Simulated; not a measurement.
# GeH2O (singlet): wave-function methods side by side at distance Ge1–O2 = 1.791 Å, cc-pVDZ, part 2 of 2

Gaussian basis; cc-pVDZ, core rule «outside noble gas», up to 15 orbitals frozen.

### 7 CCSDTQ on RHF

in.yaml reads:

```yaml
crystal:
  periodic: [false, false, false]
  atoms:
    - {symbol: Ge, position_ang: [0.000000, -0.045054, 0.336205]}
    - {symbol: O, position_ang: [0.000000, 0.151798, -1.443563]}
    - {symbol: H, position_ang: [0.000000, 1.535873, 0.576619]}
    - {symbol: H, position_ang: [0.000000, -0.698502, -1.891995]}
basis:
  gaussian: {orbitals: cc-pVDZ}
magnetization: {spin_polarized: false}
correlation: {method: ccsdtq, electrons: outside_noble_gas}
```

On the command line:

```bash
dft run in.yaml --threads 2 --pin off --events-out ev --progress --plain --max-ram 24576MiB --backend cuda --devices 0, --max-vram 18GiB
```

Standard output:

```text
Functional definition: HF
  name "HF"
  cite "Fock, Z. Phys. 61, 126 (1930) doi:10.1007/BF01340294"
  parent pbe
  exchange = exact_x
  correlation = 0
978 factors; integrals over basis functions are off by at most 1.6e-7 eV
mean field evaluation 1: about -58539.0000 eV, gradient 3.4e1 eV
mean field evaluation 2: about -58539.0257 eV, gradient 3.4e1 eV
mean field evaluation 4: about -58541.3066 eV, gradient 1.9e0 eV
mean field evaluation 8: about -58541.3284 eV, gradient 1.0e-1 eV
mean field evaluation 16: about -58541.2908 eV, gradient 3.8e-1 eV
mean field -58541.32849819 eV, -2151.3541415707 hartree, gradient 1.5e-6 eV, S^2 0.000000; 0 other end points of the search recorded, 0 dependent functions left out
15 core orbitals not correlated: weight in the atoms' cores, before any rotation towards them, 0.995 or more for the frozen orbitals, at most 0.007 for the correlated occupied ones
reference -58541.32849819 eV, -2151.3541415707 hartree; 6, 6 occupied and 30, 30 virtual orbitals, 978 factors
second order -7.45172823 eV of doubles, -0.00000000 eV of singles
cycle   1  -7.66708305 eV  change   -2.2e-1 eV  update   1.0e-1
cycle   2  -8.03396337 eV  change   -3.7e-1 eV  update   5.9e-2
cycle   3  -8.28550466 eV  change   -2.5e-1 eV  update   3.4e-2
cycle   4  -8.27250195 eV  change    1.3e-2 eV  update   1.3e-2
cycle   5  -8.26270862 eV  change    9.8e-3 eV  update   8.2e-3
cycle   6  -8.27103772 eV  change   -8.3e-3 eV  update   6.1e-3
cycle   7  -8.27112282 eV  change   -8.5e-5 eV  update   2.1e-3
cycle   8  -8.27003644 eV  change    1.1e-3 eV  update   2.2e-3
cycle   9  -8.26990359 eV  change    1.3e-4 eV  update   4.1e-4
cycle  10  -8.27022577 eV  change   -3.2e-4 eV  update   3.5e-4
cycle  11  -8.27015609 eV  change    7.0e-5 eV  update   1.9e-4
cycle  12  -8.27015138 eV  change    4.7e-6 eV  update   1.0e-4
cycle  13  -8.27013750 eV  change    1.4e-5 eV  update   2.7e-5
cycle  14  -8.27011858 eV  change    1.9e-5 eV  update   1.8e-5
cycle  15  -8.27011306 eV  change    5.5e-6 eV  update   6.9e-6
cycle  16  -8.27011423 eV  change   -1.2e-6 eV  update   3.0e-6
cycle  17  -8.27011460 eV  change   -3.6e-7 eV  update   2.1e-6
cycle  18  -8.27011414 eV  change    4.6e-7 eV  update   9.7e-7
Total energy: -58549.59861232 eV, -2151.6580626595 hartree
```

Wall time 11 s (1 × H100 (card shared with other runs) with 2 threads of AMD EPYC 7R13, shared host); peak host memory 0.78 GiB.

From the report: correlation -8.2701 eV; T1 0.021; largest double amplitude 0.08.

### 8 CASSCF and MRCISD+Q, 2 electrons in 2 orbitals

Edit in.yaml of step 7 so:

```diff
@@ -9,3 +9,2 @@
   gaussian: {orbitals: cc-pVDZ}
-magnetization: {spin_polarized: false}
-correlation: {method: ccsdtq, electrons: outside_noble_gas}
+correlation: {method: fic_mrcisd_q, electrons: outside_noble_gas, active_space: {window: {electrons: 2, orbitals: 2}}}
```

On the command line:

```bash
dft run in.yaml --threads 1 --pin off --events-out ev --progress --plain --max-ram 4096MiB --backend cpu
```

Standard output:

```text
Functional definition: HF
  name "HF"
  cite "Fock, Z. Phys. 61, 126 (1930) doi:10.1007/BF01340294"
  parent pbe
  exchange = exact_x
  correlation = 0
542 factors; integrals over basis functions are off by at most 1.4e-3 eV
mean field evaluation 1: about -58539.0262 eV, gradient 3.4e1 eV
mean field evaluation 2: about -58539.0293 eV, gradient 3.4e1 eV
mean field evaluation 4: about -58541.3086 eV, gradient 1.9e0 eV
mean field evaluation 8: about -58541.3281 eV, gradient 1.0e-1 eV
mean field -58541.32826422 eV, -2151.3541329727 hartree, gradient 2.5e-6 eV, S^2 0.000000; 0 other end points of the search recorded, 0 dependent functions left out
reference -58541.32826422 eV, -2151.3541329727 hartree; 21, 21 occupied and 30, 30 virtual orbitals, 542 factors
state -58541.89164051 eV, -2151.3748366695 hartree
contracted CI cycle   1: correlation 0.00000000 eV, 0.0000000000 hartree, residual 2.68e1 eV
contracted CI cycle   2: correlation -6.58590042 eV, -0.2420273765 hartree, residual 4.97e0 eV
contracted CI cycle   3: correlation -6.87454396 eV, -0.2526348309 hartree, residual 1.35e0 eV
contracted CI cycle   4: correlation -6.89860244 eV, -0.2535189637 hartree, residual 3.91e-1 eV
contracted CI cycle   5: correlation -6.90115345 eV, -0.2536127115 hartree, residual 1.46e-1 eV
contracted CI cycle   6: correlation -6.90147767 eV, -0.2536246263 hartree, residual 5.02e-2 eV
contracted CI cycle   7: correlation -6.90151631 eV, -0.2536260465 hartree, residual 1.83e-2 eV
contracted CI cycle   8: correlation -6.90152131 eV, -0.2536262301 hartree, residual 6.58e-3 eV
contracted CI cycle   9: correlation -6.90152191 eV, -0.2536262523 hartree, residual 2.40e-3 eV
contracted CI cycle  10: correlation -6.90152200 eV, -0.2536262554 hartree, residual 9.65e-4 eV
state -58541.89164051 eV, -2151.3748366695 hartree; corrected -58549.46843402 eV, -2151.6532786951 hartree
state -58541.76692260 eV, -2151.3702533709 hartree
contracted CI cycle   1: correlation 0.00000000 eV, 0.0000000000 hartree, residual 2.76e1 eV
contracted CI cycle   2: correlation -6.77721530 eV, -0.2490580685 hartree, residual 4.07e0 eV
contracted CI cycle   3: correlation -7.01504391 eV, -0.2577981087 hartree, residual 1.27e0 eV
contracted CI cycle   4: correlation -7.03961987 eV, -0.2587012586 hartree, residual 4.37e-1 eV
contracted CI cycle   5: correlation -7.04351272 eV, -0.2588443181 hartree, residual 1.86e-1 eV
contracted CI cycle   6: correlation -7.04413294 eV, -0.2588671108 hartree, residual 6.48e-2 eV
contracted CI cycle   7: correlation -7.04420980 eV, -0.2588699354 hartree, residual 2.46e-2 eV
contracted CI cycle   8: correlation -7.04422055 eV, -0.2588703303 hartree, residual 7.96e-3 eV
contracted CI cycle   9: correlation -7.04422172 eV, -0.2588703734 hartree, residual 2.82e-3 eV
contracted CI cycle  10: correlation -7.04422184 eV, -0.2588703780 hartree, residual 8.46e-4 eV
state -58541.76692260 eV, -2151.3702533709 hartree; corrected -58549.45452054 eV, -2151.6527673840 hartree
state -58541.89164051 eV, -2151.3748366695 hartree; corrected -58549.46843402 eV, -2151.6532786951 hartree
2 active orbitals were swapped for others, from the solution at -58541.76661657 eV, -2151.3702421243 hartree to that at -58541.89163669 eV, -2151.3748365288 hartree; typed "places" are swapped only where nearly empty or full, and so, without "given_window_search", are "orbital_numbers", "shells" and a window whose orbitals a file names under [Active]
Total energy: -58549.46843402 eV, -2151.6532786951 hartree
```

It took 2.3 s on 1 thread of AMD EPYC 7R13, shared host.

From the report: 4 determinants; active occupations 1.98, 0.02.

### 9 CASSCF and NEVPT2, 2 electrons in 2 orbitals

Edit in.yaml of step 8 so:

```diff
@@ -9,2 +9,2 @@
   gaussian: {orbitals: cc-pVDZ}
-correlation: {method: fic_mrcisd_q, electrons: outside_noble_gas, active_space: {window: {electrons: 2, orbitals: 2}}}
+correlation: {method: sc_nevpt2, electrons: outside_noble_gas, active_space: {window: {electrons: 2, orbitals: 2}}}
```

Launched as before.

Standard output:

```text
Functional definition: HF
  name "HF"
  cite "Fock, Z. Phys. 61, 126 (1930) doi:10.1007/BF01340294"
  parent pbe
  exchange = exact_x
  correlation = 0
542 factors; integrals over basis functions are off by at most 1.4e-3 eV
mean field evaluation 1: about -58539.0262 eV, gradient 3.4e1 eV
mean field evaluation 2: about -58539.0293 eV, gradient 3.4e1 eV
mean field evaluation 4: about -58541.3086 eV, gradient 1.9e0 eV
mean field evaluation 8: about -58541.3281 eV, gradient 1.0e-1 eV
mean field -58541.32826422 eV, -2151.3541329727 hartree, gradient 2.5e-6 eV, S^2 0.000000; 0 other end points of the search recorded, 0 dependent functions left out
reference -58541.32826422 eV, -2151.3541329727 hartree; 21, 21 occupied and 30, 30 virtual orbitals, 542 factors
state -58541.89164051 eV, -2151.3748366695 hartree
state -58541.89164051 eV, -2151.3748366695 hartree; corrected -58548.77384575 eV, -2151.6277530469 hartree
state -58541.76692260 eV, -2151.3702533709 hartree
state -58541.76692260 eV, -2151.3702533709 hartree; corrected -58548.74454388 eV, -2151.6266762231 hartree
state -58541.89164051 eV, -2151.3748366695 hartree; corrected -58548.77384575 eV, -2151.6277530469 hartree
2 active orbitals were swapped for others, from the solution at -58541.76661657 eV, -2151.3702421243 hartree to that at -58541.89163669 eV, -2151.3748365288 hartree; typed "places" are swapped only where nearly empty or full, and so, without "given_window_search", are "orbital_numbers", "shells" and a window whose orbitals a file names under [Active]
Total energy: -58548.77384575 eV, -2151.6277530469 hartree
```

Wall time 2 s (1 thread of AMD EPYC 7R13, shared host).

From the report: 4 determinants; active occupations 1.98, 0.02.

### 10 All levels against the top one

The yardstick is RCCSDTQ, where the cluster series has nearly closed. Rows without a time are mean-field rows or come out of runs for another level: lower rungs of the coupled-cluster runs, CASSCF and MRCISD of the multireference runs, or the Hartree-Fock search.

Differences are taken before rounding.

```
       method  energy from the lowest RHF (meV)  from RCCSDTQ (meV)        time
          RHF                               0.0             +8270.3            
         RMP2                           -7451.7              +818.7            
        RCCSD                           -8025.5              +244.9            
     RCCSD(T)                           -8230.2               +40.2      0.76 s
      BCCD(T)                           -8233.4               +37.0       1.1 s
       RCCSDT                           -8247.9               +22.4            
    RCCSDT(Q)                           -8274.1                -3.7       5.5 s
      RCCSDTQ                           -8270.3                   0  11 s (GPU)
  CASSCF pair                            -563.4             +7707.0            
  NEVPT2 pair                           -7445.6              +824.8         2 s
  MRCISD pair                           -7464.9              +805.4            
MRCISD+Q pair                           -8140.2              +130.2       2.3 s
```

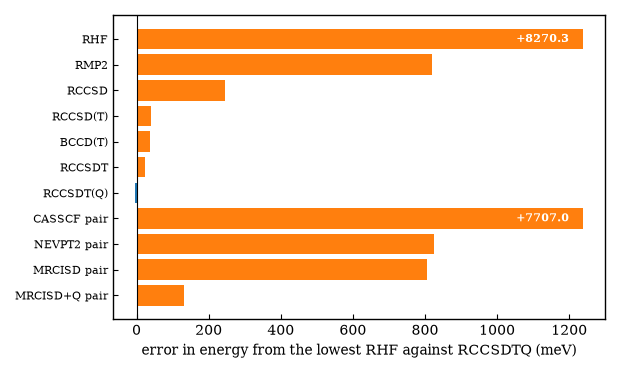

Deviations from RCCSDTQ, method by method. Bars with a number in them are cut short.

Some runs used a GPU and others CPU threads alone; cost is compared among the CPU runs only.

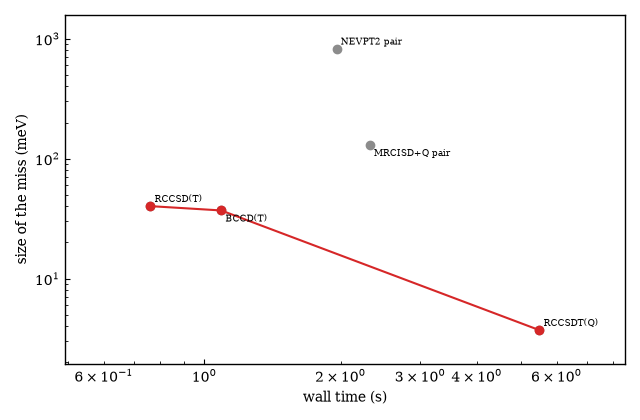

Miss against cost. Red marks the levels that no quicker level drawn beats. Times are from a shared host.

Not comparable, so not listed: CISD (they don't share determinant, frozen orbitals or solution with the rows shown, or repeat one).

### 11 Outcome

This closing draws on all 2 parts.

| quantity | value |
| --- | --- |
| RCCSDTQ from the RHF energy | -8.2703 eV |
| RMP2 from RCCSDTQ | +818.7 meV |
| RCCSD from RCCSDTQ | +244.9 meV |
| RCCSD(T) from RCCSDTQ | +40.2 meV |
| RCCSDT(Q) from RCCSDTQ | -3.7 meV |
| NEVPT2 pair from RCCSDTQ | +824.8 meV |
| MRCISD+Q pair from RCCSDTQ | +130.2 meV |
| levels within 1 kcal/mol (43 meV) | RCCSD(T), BCCD(T), RCCSDT, RCCSDT(Q) |
| T1 diagnostic | 0.021 |

RCCSD(T) misses by +40.2 meV, 0.5 % of the correlation energy. Of the multireference levels listed MRCISD+Q pair comes nearest in total energy (+130.2 meV), which doesn't show that its space is the better one. These misses are within one basis, not against nature.

For cost: RCCSDT(Q) gets within 3.7 meV in 5.5 s; the quickest level in the cost chart, RCCSD(T), takes 0.76 s and misses by 40.2 meV.
